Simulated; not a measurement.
# Formation energy of Sb_C in SiC

Sb on a C site (Sb_C) in SiC (P6₃mc), in a supercell of 108 atoms, by r²SCAN. Formation energies are given with chemical potentials of the pure elements. For C that is the C-rich limit. Other conditions shift all charge states alike, by an amount that depends on the compounds of Sb too. Each straight piece belongs to one charge state, whose charge is the slope; dots mark the transition levels.

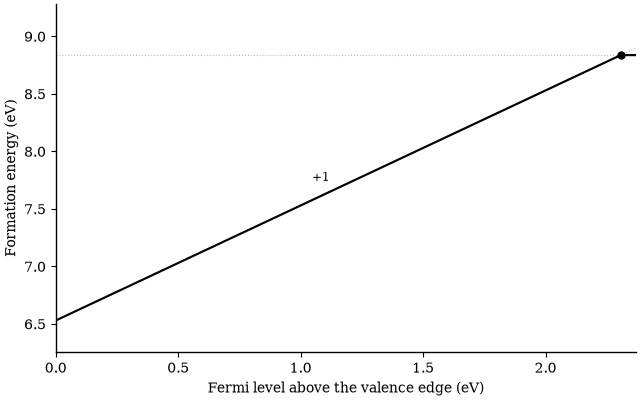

**Which charge state is the lowest with the Fermi level 0.5 eV above the valence edge, and what does the defect cost there?** +1, at 7.03 eV.

**Where is the level ε(+1/0)?** 2.31 eV above the valence edge, which is 0.06 eV below the conduction edge.

**Does it act as a donor or an acceptor when the Fermi level is in the middle of the gap?** As a donor: it is positively charged.

Levels within about 0.2 eV of a band edge can't be told from shallow ones in a cell of 108 atoms. Charge states from +1 to −1 were run. In charge state −1 carriers would sit in a band of the host, so it is left out. The corrections for finite cell size reach 0.42 eV. The gap is 2.37 eV in r²SCAN, as a rule still less than the measured one. The chemical potential of Sb is that of the pure element; where a compound with the host's elements holds it more firmly, the true limit is lower, which raises all these energies alike and leaves the levels alone.

Unless a measurement is named, the values are calculated.

Measured cost of this study's runs, whether or not they are used above, all on 4 threads of Arm Neoverse V1, shared host:

| run | level | formula | atoms | charge | k-mesh | cutoff | runs | wall time |
| --- | --- | --- | --- | --- | --- | --- | --- | --- |
| relaxation of atoms | r2SCAN | Si54SbC53 | 108 | -1 | 1×1×1 | 500 eV | 1 | 4.2 min |
| relaxation of atoms | r2SCAN, spin-polarised | Si54SbC53 | 108 | 0 | 1×1×1 | 500 eV | 1 | 12 min |
| relaxation of atoms | r2SCAN | Si54SbC53 | 108 | +1 | 1×1×1 | 500 eV | 1 | 3.6 min |
| relaxation of atoms | r2SCAN, spin-polarised | Si54SbC53 | 108 | -1 | 1×1×1 | 500 eV | 1 | 12 min |
| relaxation of atoms and bands | r2SCAN | SiC | 12 | 0 | 3×3×1 | 500 eV | 1 | 64 s |
| SCF, from a saved state | r2SCAN | Si54SbC53 | 108 | -1 | 2×2×2 | 500 eV | 1 | 3.9 min |
| SCF, from a saved state | r2SCAN, spin-polarised | Si54SbC53 | 108 | 0 | 2×2×2 | 500 eV | 3 | 8 to 8.5 min each |
| SCF and fields at the nuclei, from a saved state | r2SCAN, spin-polarised | Si54SbC53 | 108 | 0 | 2×2×2 | 500 eV | 1 | 8.2 min |
| SCF, from a saved state | r2SCAN | Si54SbC53 | 108 | +1 | 2×2×2 | 500 eV | 1 | 3.5 min |
| SCF and fields at the nuclei, from a saved state | r2SCAN, spin-polarised | Si54SbC53 | 108 | -1 | 2×2×2 | 500 eV | 1 | 8.3 min |
| SCF and bands | r2SCAN | SiC | 12 | 0 | 6×6×2 | 500 eV | 1 | 65 s |
| place-levels (post-processing) | r2SCAN | Si54SbC53 | 108 | 0 | – | – | 1 | 0.62 s |

Each time is that of one step. Some steps read the files of earlier runs, which need not all be listed here.
